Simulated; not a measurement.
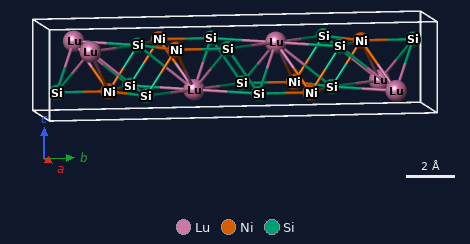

Figure 1. The input geometry (ball-and-stick view of the cell 2 times as large as that of the calculation, set on its symmetry axes, seen slightly off an axis). An atom can appear more than once, as a periodic image.

Single-point calculation of LuNiSi$_{2}$ (part 1 of 2)

System: LuNiSi$_{2}$ (8 atoms in the cell).
Method: DFT PBE, scalar-relativistic, plane waves, PAW, spin-polarised.

The structure derives from a Materials Project entry. Figures and captions count atoms from 1; the log counts them from 0 in places.

**What the program printed**
```
basis.fft_grid_basis auto: the FFT boxes are laid along the combinations [[1, 1, 0], [0, 1, 0], [0, 0, 1]] of the cell's own vectors, 3.880, 8.524 and 3.866 Å long. The dense box has 27×60×27 points. Along the cell's own vectors, as sized, it would have 60×60×27, 2.22 times as many. Of the 8 symmetry operations that the crystal satisfies within crystal.symmetry.tolerance (time reversal apart; of a slab, those that keep its plane) the dense box along the cell's own vectors carries 8, and the one as laid loses 4 of those. basis.fft_grid_basis: typed keeps the cell's own vectors: state it where this run's energies or levels are differenced outside the engine with another run's, or held beside a run that keeps those vectors.
Lu: projections on atomic orbitals take those of the free atom [Kr 4d10] 4f14 5s2 5p6 5d1 6s2, of charge +0.00 (hamiltonian.pseudopotentials.projection_atoms); the dataset's partial waves leave at most 5.1e-5 of an orbital's norm unspanned inside its sphere
Engine: dft, aarch64-unknown-linux-gnu
Pseudopotentials: kind: paw
Pseudopotential: Lu, paw, valence charge 25, recommended cutoff 420 eV (normal), Lu.paw
Pseudopotential: Ni, paw, valence charge 18, recommended cutoff 420 eV (normal), Ni.paw
Pseudopotential: Si, paw, valence charge 4, recommended cutoff 420 eV (normal), Si.paw
Functional definition: PBE
  parameter kappa = 0.804
  parameter beta = 0.06672455060314922
  exchange = pbe_x(kappa = kappa, mu = beta*pi^2/3)
  correlation = pbe_c(beta = beta)
Crystal: 8 atoms, lattice volume = 124.490 Å³
Basis set: ecut = 420 eV, 2473 PW (Γ), FFT grids on a1+a2, a2, a3, exchange–correlation on 54×120×54 points (8 copies of the dense FFT grid, shifted against one another)
Bands: 63, of which v1, the nominal top of the filled ones, is band 51 counted from 1 (50 counted from 0)
Symmetry: 8 space group operations
Space group: Cmcm (ITA 63), of the structure as read, at distance tolerance 5.0e-5 Å
Magnetic group: BNS 63.457 (UNI 555), of the structure as read, at distance tolerance 5.0e-5 Å
k-points: 52 of 216
Non-local potential: Lu, projectors of the file, l = 0: 3, l = 1: 2, l = 2: 2, l = 3: 3
Non-local potential: Ni, projectors of the file, l = 0: 3, l = 1: 2, l = 2: 3, l = 3: 1
Non-local potential: Si, projectors of the file, l = 0: 2, l = 1: 2, l = 2: 2
PAW form: soft (Blöchl's): semilocal exchange-correlation on the pseudo side does not see the compensation charge
PAW one-centre angular grid: Lu, 590 points (default); XC on 64 Gauss nodes
PAW one-centre angular grid: Ni, 590 points (default); XC on 64 Gauss nodes
PAW one-centre angular grid: Si, 110 points (default); XC on 64 Gauss nodes
Initial density: superposition of atomic densities (chi_scale 0.1, normalization cell, long waves kept (reshape's long-wave potential 0.20 eV rms))
Starting moments: Σ|m| = 1.6 μB on 2 of 8 sites
Initial wavefunctions: pseudopotential atomic-orbital guess
Functional: x = pbe(κ = 0.804, μ = 0.2195149727645171), c = pbe(β = 0.06672455060314922)
SCF iter   1: F=—  HF=-43694.992540 eV  |F-HF|=—  |Δ(HF+E_count)|=         —  Δρ=7.74e-2 (↑7.74e-2 ↓2.68e-2)  dr2=1.23e1  dr2_m=9.84e-1  M=0.309 μB ∫|m|=0.685 μB  β_m=0.30  ethr=3.10e-3  ⟨swp⟩=7.8  Hψ=31289  notcnv=0  defer=1
preconditioner: auto → Kerker (q_TF=auto, 2.639 Å⁻¹)  [metal: Δε(μ)=0.010 eV  Ē_g=10.664 eV  σ=0.100 eV  W_gap=0.06  n_scr=44 (ndim 8)  ℏωp=30.1 eV  f_vac=0.000  D(μ)=2.54/eV (n_scr^D=14)]
spin=Collinear: Kerker preconditioning applied to the charge; magnetization (m = ρ↑ − ρ↓) channel mixes plain (no charge-response kernel on spin).
SCF iter   2: F=—  HF=-43694.439940 eV  |F-HF|=—  |Δ(HF+E_count)|=   5.53e-1  Δρ=5.99e-2 (↑1.48e-2 ↓5.99e-2)  dr2=5.72e0  dr2_m=9.24e-1  M=0.126 μB ∫|m|=0.397 μB  β_m=0.30  ethr=3.10e-3  ⟨swp⟩=3.9  Hψ=14716  notcnv=0  defer=557
SCF iter   3: F=—  HF=-43694.030941 eV  |F-HF|=—  |Δ(HF+E_count)|=   4.09e-1  Δρ=2.55e-2 (↑2.55e-2 ↓2.23e-2)  dr2=2.10e0  dr2_m=4.83e-1  M=0.123 μB ∫|m|=0.371 μB  β_m=0.30  ethr=3.10e-3  ⟨swp⟩=2.8  Hψ=10064  notcnv=0  defer=575
SCF iter   4: F=—  HF=-43693.753633 eV  |F-HF|=—  |Δ(HF+E_count)|=   2.77e-1  Δρ=1.81e-2 (↑1.81e-2 ↓1.47e-2)  dr2=3.91e-2  dr2_m=2.93e-1  M=0.106 μB ∫|m|=0.308 μB  β_m=0.30  ethr=2.06e-3  ⟨swp⟩=4.1  Hψ=13034  notcnv=0  defer=579
SCF iter   5: F=—  HF=-43693.738616 eV  |F-HF|=—  |Δ(HF+E_count)|=   1.50e-2  Δρ=1.60e-2 (↑1.01e-2 ↓1.60e-2)  dr2=5.90e-2  dr2_m=1.87e-1  M=0.081 μB ∫|m|=0.247 μB  β_m=0.30  ethr=3.83e-5  ⟨swp⟩=3.2  Hψ=17312  notcnv=0  defer=584
SCF iter   6: F=—  HF=-43693.747190 eV  |F-HF|=—  |Δ(HF+E_count)|=   8.57e-3  Δρ=1.31e-2 (↑1.31e-2 ↓6.74e-3)  dr2=5.50e-2  dr2_m=1.12e-1  M=0.068 μB ∫|m|=0.211 μB  β_m=0.30  ethr=3.83e-5  ⟨swp⟩=2.7  Hψ=11942  notcnv=0  defer=580
SCF iter   7: F=—  HF=-43693.750484 eV  |F-HF|=—  |Δ(HF+E_count)|=   3.29e-3  Δρ=1.01e-2 (↑1.01e-2 ↓5.64e-3)  dr2=2.64e-2  dr2_m=7.05e-2  M=0.053 μB ∫|m|=0.175 μB  β_m=0.30  ethr=3.83e-5  ⟨swp⟩=2.2  Hψ=11057  notcnv=0  defer=578
SCF iter   8: F=—  HF=-43693.752045 eV  |F-HF|=—  |Δ(HF+E_count)|=   1.56e-3  Δρ=7.02e-3 (↑7.02e-3 ↓5.64e-3)  dr2=3.98e-3  dr2_m=4.56e-2  M=0.042 μB ∫|m|=0.143 μB  β_m=0.30  ethr=2.59e-5  ⟨swp⟩=1.6  Hψ=7012  notcnv=0  defer=578
Mixer restart at iter 8: flushing history
spin-set hold released at iteration 8 (site moments contracting): the magnetisation degrees of freedom join the quasi-Newton model from the next iteration; the mixer history was flushed
SCF iter   9: F=—  HF=-43693.754560 eV  |F-HF|=—  |Δ(HF+E_count)|=   2.52e-3  Δρ=5.63e-3 (↑4.62e-3 ↓5.63e-3)  dr2=8.89e-4  dr2_m=2.99e-2  M=0.033 μB ∫|m|=0.116 μB  β_m=0.65  ethr=3.90e-6  ⟨swp⟩=2.1  Hψ=9926  notcnv=0  defer=578
SCF iter  10: F=—  HF=-43693.776247 eV  |F-HF|=—  |Δ(HF+E_count)|=   2.17e-2  Δρ=8.37e-3 (↑8.37e-3 ↓5.35e-3)  dr2=1.67e-1  dr2_m=2.63e-3  M=0.011 μB ∫|m|=0.043 μB  β_m=0.20  ethr=8.71e-7  ⟨swp⟩=3.5  Hψ=17331  notcnv=0  defer=578  recentre
SCF iter  11: F=—  HF=-43693.757727 eV  |F-HF|=—  |Δ(HF+E_count)|=   1.85e-2  Δρ=3.18e-3 (↑2.75e-3 ↓3.18e-3)  dr2=2.28e-4  dr2_m=1.00e-2  M=0.019 μB ∫|m|=0.071 μB  β_m=0.37  ethr=8.71e-7  ⟨swp⟩=3.4  Hψ=18280  notcnv=0  defer=572
SCF iter  12: F=—  HF=-43693.759409 eV  |F-HF|=—  |Δ(HF+E_count)|=   1.68e-3  Δρ=1.73e-4 (↑1.48e-4 ↓1.73e-4)  dr2=6.63e-5  dr2_m=1.09e-5  M=0.000 μB ∫|m|=0.008 μB  β_m=0.45  ethr=2.24e-7  ⟨swp⟩=2.9  Hψ=13774  notcnv=0  defer=572
SCF iter  13: F=—  HF=-43693.759416 eV  |F-HF|=—  |Δ(HF+E_count)|=   7.58e-6  Δρ=9.27e-5 (↑6.18e-5 ↓9.27e-5)  dr2=1.17e-5  dr2_m=4.27e-6  M=0.000 μB ∫|m|=0.005 μB  β_m=0.56  ethr=6.50e-8  ⟨swp⟩=2.0  Hψ=10299  notcnv=0  defer=572
SCF iter  14: F=—  HF=-43693.759423 eV  |F-HF|=—  |Δ(HF+E_count)|=   6.94e-6  Δρ=8.24e-5 (↑8.24e-5 ↓6.41e-5)  dr2=2.17e-5  dr2_m=4.59e-7  M=0.000 μB ∫|m|=0.002 μB  β_m=0.62  ethr=1.15e-8  ⟨swp⟩=2.1  Hψ=10879  notcnv=0  defer=572
SCF iter  15: F=—  HF=-43693.759425 eV  |F-HF|=—  |Δ(HF+E_count)|=   1.89e-6  Δρ=8.54e-5 (↑8.54e-5 ↓7.11e-5)  dr2=2.55e-5  dr2_m=1.54e-7  M=0.000 μB ∫|m|=0.001 μB  β_m=0.72  ethr=1.15e-8  ⟨swp⟩=2.2  Hψ=8869  notcnv=0  defer=572
SCF iter  16: F=—  HF=-43693.759424 eV  |F-HF|=—  |Δ(HF+E_count)|=   1.56e-6  Δρ=1.51e-5 (↑1.51e-5 ↓1.29e-5)  dr2=1.26e-6  dr2_m=1.11e-8  M=0.000 μB ∫|m|=0.000 μB  β_m=0.65  ethr=1.15e-8  ⟨swp⟩=2.0  Hψ=8552  notcnv=0  defer=572
iter 17 did not close the SCF: its close was put off for a magnetic moment that had not settled (scf_convergence_deferred on its scf_iter line)
SCF iter  17: F=-43693.759423 eV  HF=-43693.759423 eV  |F-HF|=4.13e-8  |Δ(HF+E_count)|=   6.83e-8  Δρ=1.72e-6 (↑1.72e-6 ↓1.50e-6)  dr2=3.94e-8  dr2_m=4.26e-10  M=0.000 μB ∫|m|=0.000 μB  β_m=0.69  ethr=9.80e-11  ⟨swp⟩=14.8  Hψ=47765  notcnv=0
iter 18 did not close the SCF: its close was put off for a magnetic moment that had not settled (scf_convergence_deferred on its scf_iter line)
SCF iter  18: F=-43693.759423 eV  HF=-43693.759423 eV  |F-HF|=4.53e-9  |Δ(HF+E_count)|=   7.33e-9  Δρ=1.56e-6 (↑8.54e-7 ↓1.56e-6)  dr2=6.65e-9  dr2_m=5.57e-10  M=-0.000 μB ∫|m|=0.000 μB  β_m=0.84  ethr=3.86e-11  ⟨swp⟩=3.3  Hψ=24845  notcnv=0
SCF iter  19: F=-43693.759423 eV  HF=-43693.759423 eV  |F-HF|=6.40e-10  |Δ(HF+E_count)|=   1.19e-9  Δρ=2.24e-7 (↑2.24e-7 ↓1.77e-7)  dr2=2.25e-10  dr2_m=2.84e-11  M=-0.000 μB ∫|m|=0.000 μB  ethr=6.52e-12  ⟨swp⟩=2.2  Hψ=22571  notcnv=0
WARN: the starting moments were not kept: the SCF closed with an absolute magnetisation of 1.5e-5 μB, where they sum to 1.6 μB in size (2 sites). That is at most 0.1 of that sum. Measured as dr2_m measures the in/out step, that magnetisation stands 3.1e-11 eV from none, at or under the dr2_threshold of 1.0e-7 eV: it is no larger than a step whose dr2_m would equal this threshold. The system may hold no moment; this SCF shows only that its start led to no more than that. To try another start: raise the starting moments (crystal.atoms[].spin, magnetization.per_species, magnetization.initial_magnetization, or on a non-collinear deck that types none of these the spinor_matrix: blocks that start its atoms; where the total moment is fixed, keep their sum and leave initial_magnetization as it is; typed ones take the place of any that the run laid by itself, positive ones on a crystal's lanthanoids without a Hubbard term where scf.initial_density.shell_occupations: [] is typed) or, if the notice of its spin-set hold's release reads "site moments contracting" or "site moments show no strong build", lengthen the hold (scf.mixing.spin_hold: { on: { confirm: 4 } }). Each may lead to a state that holds a moment. A second SCF, from the converged charge density, with the starting moments and any scf.initial_density.shell_occupations laid on it anew, would have followed, and was not run: the deck does not ask for one (magnetization.retry_lost_moments is false, the default). To let it run, set magnetization.retry_lost_moments: true and run the deck again, where that key's refused combinations let it; where memory then withholds it, that run's warning says so.
SCF 1 converged in 19 iterations: F = -43693.759423 eV  dr2 = 2.25e-10
  greatest PAW one-centre occupation: 1.000 electrons in one spin orbital (limit 2), on the Ni atom at site 3 (counted from 0), in its partial waves of l = 1
```

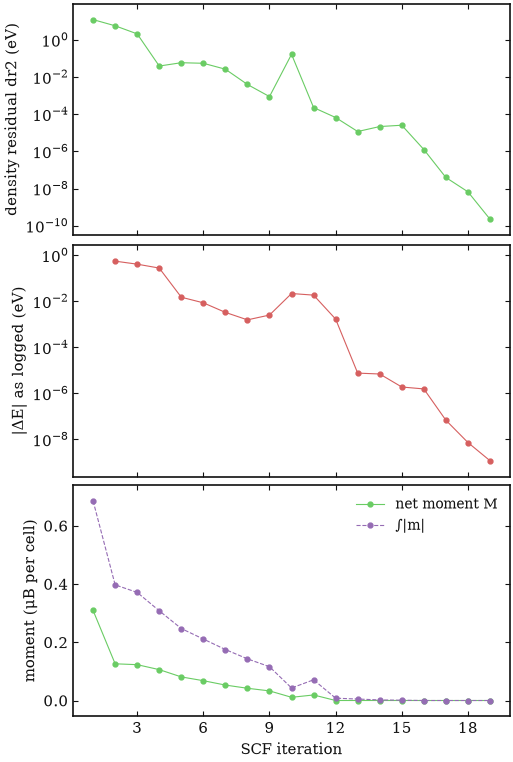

Figure 2. Convergence of the self-consistent field: density residual dr2, size of the energy change and magnetic moment against the SCF iteration. The residual comes down, with one marked jump up, by a factor of about 200, at step 10. The net moment goes from 0.3 to 0.0 μB per cell, and ∫|m| falls to zero.

```
SCF converged after 19 iterations
Magnetization: -0.0000 μB (51.0000 up, 51.0000 down)
Absolute magnetization: 0.0000 μB (∫|ρ↑−ρ↓|, with the PAW one-centre terms)
Spin contamination: 0.0000 ħ² per cell (⟨S²⟩ above its minimum at these occupations)
Per-site moments (μB) at R_I (Å): [(-4.645610981216972e-7, 1.2147315716219658), (-4.645610976772819e-7, 1.2147315716219658), (-1.6149816382588423e-6, 0.9178137325140067), (-1.6149816380834945e-6, 0.9178137325140067), (1.4537815011766834e-8, 0.9178137325140067), (1.453781495621223e-8, 0.9178137325140067), (1.7552718908547976e-7, 0.9511649280577926), (1.7552718914434948e-7, 0.9511649280577926)]
Free energy (F): -43693.759423 eV
Harris-Foulkes:  -43693.759423 eV  (|F-HF|=6.40e-10)
Internal energy: -43693.748619 eV  (E = F + TS)
E sigma→0 (E₀):  -43693.754021 eV
Entropy (-TS):   -0.010805 eV (-1.351 meV/atom)
Fermi energy:    14.631710 eV
--- Per-component energies (eV) ---
  E_band       = -537.391804
  E_kinetic    = 1583.249464
  E_local      = -23345.967851  (includes V_loc(G=0)·N_el)
  E_nonlocal   = 2515.336559
  E_hartree    = 9997.583016
  E_xc         = -837.451327
  E_vxc        = -936.879277  (∫ρ·V_xc dr)
  E_paw        = -20054.618311  (= ΣΔE_a)
  E_vpaw       = -348.298173  (= ΣTr[D̂ρ^β])
  E_aug_tail   = 0.001089  (compensation charges beyond the density's cutoff)
  E_ewald      = -13551.881257
  E_smearing   = -0.010805  (= −TS)
  E_closure    = -0.000000  (closes the sum)
  Σ components = -43693.759423   (vs F -43693.759423, Δ=0.00e0)
```

Run time: the PBE single point behind this (8 atoms in its input) needed 20 s on 8 threads of Arm Neoverse V1, with a peak memory of 1.1 GiB. The command was `dft run input.yaml --threads 8 --pin off --max-ram 14336MiB --backend cpu --events-out ev --progress --plain --runs-dir out`. The host was shared with other jobs. The program was a development build.
